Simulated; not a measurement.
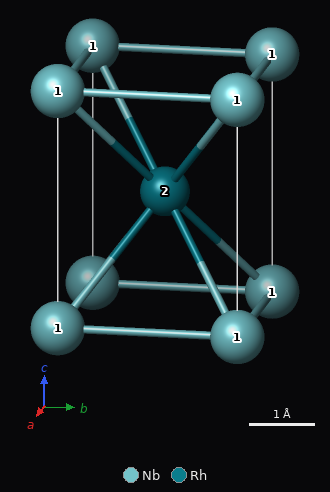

**Figure 1.** The structure as given in the input (ball-and-stick view of the cell of the calculation, seen slightly off an axis; atoms are numbered from 1 in the order of the input).

## Nudged elastic band, with input and output: NbRh (part 1 of 2)

System: NbRh (P4/mmm, 2 atoms in the cell).
Method: DFT, r2SCAN, all-electron LAPW, scalar-relativistic, no spin polarisation.

The structure derives from an entry of the Crystallography Open Database. It belongs to a series of runs on one base structure; here: atoms 2 slide by one cell vector a, LAPW in place of PAW files. Figures and captions count atoms from 1; the log counts them from 0 in places.

Input file:
```yaml
crystal:
  lattice:
    - [2.842, 0.0, 0.0]
    - [0.0, 2.842, 0.0]
    - [0.0, 0.0, 3.809]
  atoms:
    - { symbol: Nb, position: [0.0, 0.0, 0.0] }
    - { symbol: Rh, position: [0.5, 0.5, 0.5] }
kpoints:
  mp_grid: { grid: [8, 8, 6] }
scf:
  occupations: { method: fermi_dirac, width: 0.05 }
hamiltonian:
  xc: r2scan
  pseudopotentials: { kind: all_electron, lapw: { basis_error: 0.001 } }
output:
  forces: true
neb:
  images: 5
  f_tol: 0.05
  max_iterations: 40
  relax_end_points: true
  final_atoms:
    - { symbol: Nb, position: [0.0, 0.0, 0.0] }
    - { symbol: Rh, position: [1.5, 0.5, 0.5] }
```

Launched with:
```bash
dft run input.yaml --threads 4 --pin off --max-ram 4096MiB --backend cpu --events-out ev --progress --plain --runs-dir out
```

What the program printed:
```
Warning: neb: disabling space-group detection — the band's intermediate images generally break the endpoint symmetry, so no spatial operation reduces the k-mesh or symmetrises the density, except that a semilocal band can use its path's symmetry ahead of convergence; time reversal is kept, so that k and −k are solved as one point where they differ and the mesh holds both, and exact exchange and, on two spinor components, a DFT+U term hold to it where the run has them: on two components no moment then forms, and a state that bears one, which a typed moment (crystal.atoms[].spin; refused beside efield: under a hybrid functional) reaches, can lie lower, under hf by electronvolts; crystal.symmetry.detect: false (a key that needs symmetry detection or time reversal refuses this as the deck is read) with time_reversal: false beside it drops time reversal too
Warning: between the path's two end points as given, atom 1 moves 2.842 Å, but a periodic copy of its final position lies 0.000 Å from its initial position (atoms with a nearer copy: 1). The path is placed between the positions as given. If the final geometry was wrapped back into the cell, it goes the long way round and its barrier is wrong: give each position of final_atoms that was wrapped, be it another atom's, in the copy that is meant, in a crystal or on a slab the one nearest to the atom's initial position, of atoms alone in their cell the one beside the others as in crystal.atoms, all in one place with crystal.atoms. If the atom really moves that far, or all atoms stand shifted by as much, ignore this warning
LAPW: plane waves up to 8.318 Å⁻¹, error target 1.0e-3 eV per atom; small_component_spin mean_spin; Nb in spheres of 1.311 Å, 29 of its electrons in bands, Dirac shells []; Rh in spheres of 1.375 Å, 27 of its electrons in bands, Dirac shells [] (how accurate: hamiltonian.pseudopotentials.lapw.basis_error, Limitations)
Engine: dft, x86_64-unknown-linux-gnu
Pseudopotentials: kind: all_electron
Pseudopotential: Nb, LAPW, valence charge 29, lapw/all_electron/scalar/gaussian/Nb, Koelling and Harmon's equation, gaussian nucleus
Pseudopotential: Rh, LAPW, valence charge 27, lapw/all_electron/scalar/gaussian/Rh, Koelling and Harmon's equation, gaussian nucleus
Functional definition: r2SCAN
  parameter k0 = 0.174
  parameter k1 = 0.065
  parameter a1 = 4.9479
  exchange = r2scan_x(k0 = k0, k1 = k1, a1 = a1)
  correlation = r2scan_c
parallel-image band execution: 4 concurrent image workers
the walk goes on from step 0 on a new basis, cutoff 361.1 eV. Why: the LAPW basis doesn't serve this geometry: the muffin-tin spheres of Nb and Rh overlap: the atoms stand 2.558 Å apart, and the radii add up to 2.686 Å
parallel-image band execution: 4 concurrent image workers
NEB image 0
Crystal: 2 atoms, lattice volume = 30.765 Å³
Basis set: ecut = 361.11372452234014 eV, 503 PW (Γ), exchange–correlation at level 3
Bands: 39, of which v1, the nominal top of the filled ones, is band 32 counted from 1 (31 counted from 0)
Symmetry: 1 space group operations
k-points: 196 of 384 (time reversal used)
Non-local potential: Nb, projectors of the file, none
Non-local potential: Rh, projectors of the file, none
Initial density: superposition of atomic densities (chi_scale 0.1, normalization cell, long waves kept (reshape's long-wave potential 0.00 eV rms))
Initial wavefunctions: plane waves of lowest kinetic energy (no species holds an atomic orbital)
Functional: x = r2scan, c = r2scan; τ floored in thin density (d = 2e-4 eV/Å³)
iter 1 solved again at ethr=2.61e-3 eV; its pass at ethr=1.00e-1 eV (dr2=1.67e0 eV) is discarded
SCF iter   1: F=—  HF=-234169.076307 eV  |F-HF|=—  |Δ(HF+E_count)|=         —  Δρ=6.90e-2  dr2=1.67e0  dr2_τ=8.80e-1  ethr=2.61e-3  ⟨swp⟩=2.0  Hψ=48325  notcnv=0
preconditioner: auto → Kerker (q_TF=auto, 3.083 Å⁻¹)  [metal: Δε(μ)=0.024 eV  Ē_g=9.334 eV  σ=0.050 eV  W_gap=0.12  n_scr=14 (ndim 8)  ℏωp=25.0 eV  f_vac=0.000  D(μ)=1.93/eV (n_scr^D=20)]
SCF iter   2: F=—  HF=-234168.449335 eV  |F-HF|=—  |Δ(HF+E_count)|=   6.27e-1  Δρ=4.54e-2  dr2=1.12e0  dr2_τ=1.11e0  ethr=2.61e-3  ⟨swp⟩=2.0  Hψ=23130  notcnv=0
SCF iter   3: F=—  HF=-234168.399546 eV  |F-HF|=—  |Δ(HF+E_count)|=   4.98e-2  Δρ=2.83e-2  dr2=2.45e-1  dr2_τ=1.66e0  ethr=1.75e-3  ⟨swp⟩=2.0  Hψ=21409  notcnv=0
SCF iter   4: F=—  HF=-234168.336391 eV  |F-HF|=—  |Δ(HF+E_count)|=   6.32e-2  Δρ=1.75e-2  dr2=1.37e-1  dr2_τ=3.43e-2  ethr=3.82e-4  ⟨swp⟩=2.0  Hψ=23365  notcnv=0
iter 5 solved again at ethr=4.34e-6 eV; its pass at ethr=2.14e-4 eV (dr2=2.78e-3 eV) is discarded
SCF iter   5: F=—  HF=-234168.362210 eV  |F-HF|=—  |Δ(HF+E_count)|=         —  Δρ=3.03e-3  dr2=2.79e-3  dr2_τ=7.50e-2  ethr=4.34e-6  ⟨swp⟩=2.0  Hψ=38633  notcnv=0
the basis was enlarged: its passes take 768.2 KiB over the memory plan, 4 of 4 planned eigensolver slots
SCF iter   6: F=—  HF=-234168.361994 eV  |F-HF|=—  |Δ(HF+E_count)|=   2.16e-4  Δρ=1.08e-3  dr2=2.60e-4  dr2_τ=1.63e-4  ethr=4.34e-6  ⟨swp⟩=2.0  Hψ=22416  notcnv=0
SCF iter   7: F=—  HF=-234168.362094 eV  |F-HF|=—  |Δ(HF+E_count)|=   1.00e-4  Δρ=3.81e-4  dr2=5.64e-5  dr2_τ=8.58e-5  ethr=4.06e-7  ⟨swp⟩=2.0  Hψ=22419  notcnv=0
SCF iter   8: F=-234168.362086 eV  HF=-234168.362086 eV  |F-HF|=3.73e-8  |Δ(HF+E_count)|=   8.04e-6  Δρ=7.21e-5  dr2=1.77e-6  dr2_τ=2.47e-5  ethr=8.81e-8  ⟨swp⟩=2.0  Hψ=22416  notcnv=0
SCF iter   9: F=-234168.362085 eV  HF=-234168.362086 eV  |F-HF|=1.08e-6  |Δ(HF+E_count)|=   5.43e-7  Δρ=4.15e-5  dr2=9.13e-7  dr2_τ=8.55e-6  ethr=2.77e-9  ⟨swp⟩=3.0  Hψ=22797  notcnv=0
SCF iter  10: F=-234168.362086 eV  HF=-234168.362086 eV  |F-HF|=1.11e-8  |Δ(HF+E_count)|=   9.59e-8  Δρ=1.10e-5  dr2=2.96e-8  dr2_τ=1.35e-7  ethr=1.43e-9  ⟨swp⟩=2.0  Hψ=22416  notcnv=0
SCF iter  11: F=-234168.362086 eV  HF=-234168.362086 eV  |F-HF|=6.69e-10  |Δ(HF+E_count)|=   1.54e-8  Δρ=2.88e-6  dr2=2.49e-9  dr2_τ=1.32e-8  ethr=4.62e-11  ⟨swp⟩=3.0  Hψ=23045  notcnv=0
SCF 1 converged in 11 iterations: F = -234168.362086 eV  dr2 = 2.49e-9
NSCF: frozen V_eff on 196 k-points
the basis was enlarged: its passes take 768.2 KiB over the memory plan, 4 of 4 planned eigensolver slots
NEB image 6
iter 1 solved again at ethr=2.61e-3 eV; its pass at ethr=1.00e-1 eV (dr2=1.67e0 eV) is discarded
SCF iter   1: F=—  HF=-234169.076307 eV  |F-HF|=—  |Δ(HF+E_count)|=         —  Δρ=6.90e-2  dr2=1.67e0  dr2_τ=8.80e-1  ethr=2.61e-3  ⟨swp⟩=2.0  Hψ=48325  notcnv=0
SCF iter   2: F=—  HF=-234168.449335 eV  |F-HF|=—  |Δ(HF+E_count)|=   6.27e-1  Δρ=4.54e-2  dr2=1.12e0  dr2_τ=1.11e0  ethr=2.61e-3  ⟨swp⟩=2.0  Hψ=23130  notcnv=0
SCF iter   3: F=—  HF=-234168.399546 eV  |F-HF|=—  |Δ(HF+E_count)|=   4.98e-2  Δρ=2.83e-2  dr2=2.45e-1  dr2_τ=1.66e0  ethr=1.75e-3  ⟨swp⟩=2.0  Hψ=21409  notcnv=0
SCF iter   4: F=—  HF=-234168.336391 eV  |F-HF|=—  |Δ(HF+E_count)|=   6.32e-2  Δρ=1.75e-2  dr2=1.37e-1  dr2_τ=3.43e-2  ethr=3.82e-4  ⟨swp⟩=2.0  Hψ=23365  notcnv=0
iter 5 solved again at ethr=4.34e-6 eV; its pass at ethr=2.14e-4 eV (dr2=2.78e-3 eV) is discarded
SCF iter   5: F=—  HF=-234168.362210 eV  |F-HF|=—  |Δ(HF+E_count)|=         —  Δρ=3.03e-3  dr2=2.79e-3  dr2_τ=7.50e-2  ethr=4.34e-6  ⟨swp⟩=2.0  Hψ=38633  notcnv=0
the basis was enlarged: its passes take 768.2 KiB over the memory plan, 4 of 4 planned eigensolver slots
SCF iter   6: F=—  HF=-234168.361994 eV  |F-HF|=—  |Δ(HF+E_count)|=   2.16e-4  Δρ=1.08e-3  dr2=2.60e-4  dr2_τ=1.63e-4  ethr=4.34e-6  ⟨swp⟩=2.0  Hψ=22416  notcnv=0
SCF iter   7: F=—  HF=-234168.362094 eV  |F-HF|=—  |Δ(HF+E_count)|=   1.00e-4  Δρ=3.81e-4  dr2=5.64e-5  dr2_τ=8.58e-5  ethr=4.06e-7  ⟨swp⟩=2.0  Hψ=22419  notcnv=0
SCF iter   8: F=-234168.362086 eV  HF=-234168.362086 eV  |F-HF|=3.73e-8  |Δ(HF+E_count)|=   8.04e-6  Δρ=7.21e-5  dr2=1.77e-6  dr2_τ=2.47e-5  ethr=8.81e-8  ⟨swp⟩=2.0  Hψ=22416  notcnv=0
SCF iter   9: F=-234168.362085 eV  HF=-234168.362086 eV  |F-HF|=1.08e-6  |Δ(HF+E_count)|=   5.42e-7  Δρ=4.15e-5  dr2=9.13e-7  dr2_τ=8.55e-6  ethr=2.77e-9  ⟨swp⟩=3.0  Hψ=22797  notcnv=0
SCF iter  10: F=-234168.362086 eV  HF=-234168.362086 eV  |F-HF|=1.08e-8  |Δ(HF+E_count)|=   9.58e-8  Δρ=1.10e-5  dr2=2.96e-8  dr2_τ=1.35e-7  ethr=1.43e-9  ⟨swp⟩=2.0  Hψ=22416  notcnv=0
SCF iter  11: F=-234168.362086 eV  HF=-234168.362086 eV  |F-HF|=8.15e-10  |Δ(HF+E_count)|=   1.53e-8  Δρ=2.88e-6  dr2=2.49e-9  dr2_τ=1.32e-8  ethr=4.62e-11  ⟨swp⟩=3.0  Hψ=23041  notcnv=0
SCF 2 converged in 11 iterations: F = -234168.362086 eV  dr2 = 2.49e-9
[... from here on the iterations of each SCF are left out, up to the last one ...]
NSCF: frozen V_eff on 196 k-points
the basis was enlarged: its passes take 768.2 KiB over the memory plan, 4 of 4 planned eigensolver slots
NEB end point (image 0): max|allowed force component| = 2.153e-13 eV/Å (the criterion of neb.relax_end_points is 1.000e-2)
NEB end point (image 6): max|allowed force component| = 1.669e-13 eV/Å (the criterion of neb.relax_end_points is 1.000e-2)
NEB image 0, for its relaxation
Initial density: handed on by an earlier stage of this run
Initial wavefunctions: those handed on with the density
preconditioner: auto → Kerker (q_TF=auto, 3.083 Å⁻¹)  [metal: Δε(μ)=0.019 eV  Ē_g=9.036 eV  σ=0.050 eV  W_gap=0.09  n_scr=14 (ndim 8)  ℏωp=25.0 eV  f_vac=0.000  D(μ)=1.89/eV (n_scr^D=20)]
SCF 3 converged in 2 iterations: F = -234168.362086 eV  dr2 = 1.43e-9
NEB image 0, for its relaxation
preconditioner: auto → Kerker (q_TF=auto, 3.083 Å⁻¹)  [metal: Δε(μ)=0.017 eV  Ē_g=9.036 eV  σ=0.050 eV  W_gap=0.08  n_scr=14 (ndim 8)  ℏωp=25.0 eV  f_vac=0.000  D(μ)=1.89/eV (n_scr^D=20)]
SCF 4 converged in 9 iterations: F = -234168.361631 eV  dr2 = 1.35e-11
NEB image 0, for its relaxation
SCF 5 converged in 10 iterations: F = -234168.361631 eV  dr2 = 2.26e-12
NEB image 0, for its relaxation
SCF 6 converged in 8 iterations: F = -234168.361631 eV  dr2 = 7.75e-11
NEB image 0, for its relaxation
SCF 7 converged in 10 iterations: F = -234168.361631 eV  dr2 = 2.37e-12
NEB image 0, for its relaxation
SCF 8 converged in 11 iterations: F = -234168.361209 eV  dr2 = 1.63e-12
NEB image 0, for its relaxation
SCF 9 converged in 10 iterations: F = -234168.361209 eV  dr2 = 3.11e-11
NEB image 0, for its relaxation
SCF 10 converged in 7 iterations: F = -234168.362086 eV  dr2 = 4.93e-9
NEB image 0
SCF 11 converged in 2 iterations: F = -234168.362086 eV  dr2 = 1.80e-9
NSCF: frozen V_eff on 196 k-points
the basis was enlarged: its passes take 768.2 KiB over the memory plan, 4 of 4 planned eigensolver slots
NEB end point (image 0): relaxed in 67 SCF iterations, 0.000000 eV lower, largest move of an atom 0.000 Å; tested for a saddle point, 0 escaped on the way
NEB image 6, for its relaxation
SCF 12 converged in 2 iterations: F = -234168.362086 eV  dr2 = 1.43e-9
NEB image 6, for its relaxation
SCF 13 converged in 9 iterations: F = -234168.361631 eV  dr2 = 1.35e-11
NEB image 6, for its relaxation
SCF 14 converged in 10 iterations: F = -234168.361631 eV  dr2 = 2.26e-12
NEB image 6, for its relaxation
SCF 15 converged in 8 iterations: F = -234168.361631 eV  dr2 = 7.75e-11
NEB image 6, for its relaxation
SCF 16 converged in 10 iterations: F = -234168.361631 eV  dr2 = 2.37e-12
NEB image 6, for its relaxation
SCF 17 converged in 11 iterations: F = -234168.361209 eV  dr2 = 1.63e-12
NEB image 6, for its relaxation
SCF 18 converged in 10 iterations: F = -234168.361209 eV  dr2 = 3.11e-11
NEB image 6, for its relaxation
SCF 19 converged in 7 iterations: F = -234168.362086 eV  dr2 = 4.93e-9
NEB image 6
SCF 20 converged in 2 iterations: F = -234168.362086 eV  dr2 = 1.80e-9
NSCF: frozen V_eff on 196 k-points
the basis was enlarged: its passes take 768.2 KiB over the memory plan, 4 of 4 planned eigensolver slots
NEB end point (image 6): relaxed in 67 SCF iterations, 0.000000 eV lower, largest move of an atom 0.000 Å; tested for a saddle point, 0 escaped on the way
NEB image 1
Symmetry: 4 space group operations
k-points: 100 of 384 (time reversal used)
preconditioner: auto → Kerker (q_TF=auto, 3.083 Å⁻¹)  [metal: Δε(μ)=0.025 eV  Ē_g=9.351 eV  σ=0.050 eV  W_gap=0.12  n_scr=14 (ndim 8)  ℏωp=25.0 eV  f_vac=0.000  D(μ)=1.65/eV (n_scr^D=14)]
the basis was enlarged: its passes take 5.6 MiB over the memory plan, 1 of 1 planned eigensolver slots
SCF 21 converged in 12 iterations: F = -234167.854535 eV  dr2 = 1.48e-9
NEB image 2
preconditioner: auto → Kerker (q_TF=auto, 3.083 Å⁻¹)  [metal: Δε(μ)=0.029 eV  Ē_g=9.457 eV  σ=0.050 eV  W_gap=0.14  n_scr=14 (ndim 8)  ℏωp=25.0 eV  f_vac=0.000  D(μ)=1.88/eV (n_scr^D=20)]
the basis was enlarged: its passes take 6.3 MiB over the memory plan, 1 of 1 planned eigensolver slots
SCF 22 converged in 11 iterations: F = -234166.620381 eV  dr2 = 9.28e-9
NEB image 3
preconditioner: auto → Kerker (q_TF=auto, 3.083 Å⁻¹)  [metal: Δε(μ)=0.021 eV  Ē_g=9.534 eV  σ=0.050 eV  W_gap=0.10  n_scr=14 (ndim 8)  ℏωp=25.0 eV  f_vac=0.000  D(μ)=1.80/eV (n_scr^D=18)]
the basis was enlarged: its passes take 6.9 MiB over the memory plan, 1 of 1 planned eigensolver slots
SCF 23 converged in 11 iterations: F = -234165.956681 eV  dr2 = 8.16e-9
NEB image 4
the basis was enlarged: its passes take 6.3 MiB over the memory plan, 1 of 1 planned eigensolver slots
SCF 24 converged in 11 iterations: F = -234166.620381 eV  dr2 = 9.28e-9
NEB image 5
the basis was enlarged: its passes take 5.6 MiB over the memory plan, 1 of 1 planned eigensolver slots
SCF 25 converged in 12 iterations: F = -234167.854535 eV  dr2 = 1.48e-9
NEB iter   1: max|band force component| = 2.088e-14 eV/Å  barrier→ = 2.4054 eV  barrier← = 2.4054 eV  CI = image 3  Δτ_max = 0.0000 Å  (83 SCF iters)
NEB image 1
NEB image 1
preconditioner: auto → Kerker (q_TF=auto, 3.083 Å⁻¹)  [metal: Δε(μ)=0.026 eV  Ē_g=9.096 eV  σ=0.050 eV  W_gap=0.13  n_scr=14 (ndim 8)  ℏωp=25.0 eV  f_vac=0.000  D(μ)=1.91/eV (n_scr^D=20)]
SCF 26 converged in 2 iterations: F = -234167.854558 eV  dr2 = 8.19e-10
NEB image 2
NEB image 2
preconditioner: auto → Kerker (q_TF=auto, 3.083 Å⁻¹)  [metal: Δε(μ)=0.034 eV  Ē_g=9.231 eV  σ=0.050 eV  W_gap=0.16  n_scr=14 (ndim 8)  ℏωp=25.0 eV  f_vac=0.000  D(μ)=1.70/eV (n_scr^D=18)]
SCF 27 converged in 2 iterations: F = -234166.620392 eV  dr2 = 5.57e-9
NEB image 3
NEB image 3
preconditioner: auto → Kerker (q_TF=auto, 3.083 Å⁻¹)  [metal: Δε(μ)=0.036 eV  Ē_g=9.322 eV  σ=0.050 eV  W_gap=0.17  n_scr=14 (ndim 8)  ℏωp=25.0 eV  f_vac=0.000  D(μ)=1.65/eV (n_scr^D=14)]
SCF 28 converged in 2 iterations: F = -234165.956683 eV  dr2 = 5.07e-9
NEB image 4
NEB image 4
SCF 29 converged in 2 iterations: F = -234166.620392 eV  dr2 = 5.57e-9
NEB image 5
SCF 30 converged in 2 iterations: F = -234167.854558 eV  dr2 = 8.19e-10
NEB image 1
NSCF: frozen V_eff on 196 k-points
NEB image 2
NSCF: frozen V_eff on 196 k-points
NEB image 4
NSCF: frozen V_eff on 196 k-points
NEB image 5
NSCF: frozen V_eff on 196 k-points
NEB image 3
NSCF: frozen V_eff on 196 k-points
the band table was solved once a step of the walk had ended and its energy, with any forces and stress, was formed, with the checks that follow a solve (47106 applications of the Hamiltonian). They found nothing against the state; the energy, forces and stress were not computed again (output.eigenvalues in the input reference)
NEB image 3, as the band closes
preconditioner: auto → Kerker (q_TF=auto, 3.083 Å⁻¹)  [metal: Δε(μ)=0.036 eV  Ē_g=9.323 eV  σ=0.050 eV  W_gap=0.17  n_scr=14 (ndim 8)  ℏωp=25.0 eV  f_vac=0.000  D(μ)=1.65/eV (n_scr^D=14)]
SCF 31 converged in 3 iterations: F = -234165.956683 eV  dr2 = 7.13e-10
NEB point 1 about image 3
preconditioner: auto → Kerker (q_TF=auto, 3.083 Å⁻¹)  [metal: Δε(μ)=0.011 eV  Ē_g=9.318 eV  σ=0.050 eV  W_gap=0.05  n_scr=14 (ndim 8)  ℏωp=25.0 eV  f_vac=0.000  D(μ)=1.80/eV (n_scr^D=18)]
SCF 32 converged in 9 iterations: F = -234165.985932 eV  dr2 = 8.04e-10
NEB point 2 about image 3
SCF 33 converged in 9 iterations: F = -234165.985932 eV  dr2 = 8.04e-10
NEB point 3 about image 3
the walk goes on from step 1 on a new basis, cutoff 386.0 eV. Why: the LAPW basis doesn't serve this geometry: the muffin-tin spheres of Nb and Rh overlap: the atoms stand 2.299 Å apart, and the radii add up to 2.305 Å
parallel-image band execution: 4 concurrent image workers
NEB end point (image 0): relaxed in 67 SCF iterations, 0.000000 eV lower, largest move of an atom 0.000 Å; tested for a saddle point, 0 escaped on the way
NEB end point (image 6): relaxed in 67 SCF iterations, 0.000000 eV lower, largest move of an atom 0.000 Å; tested for a saddle point, 0 escaped on the way
```

Time and hardware: the run behind this (2 atoms in its input) took 23 min of wall time on 4 threads of Intel Xeon 6975P-C (Granite Rapids), with a peak memory of 2.1 GiB. The host was shared, and the program was a development build.
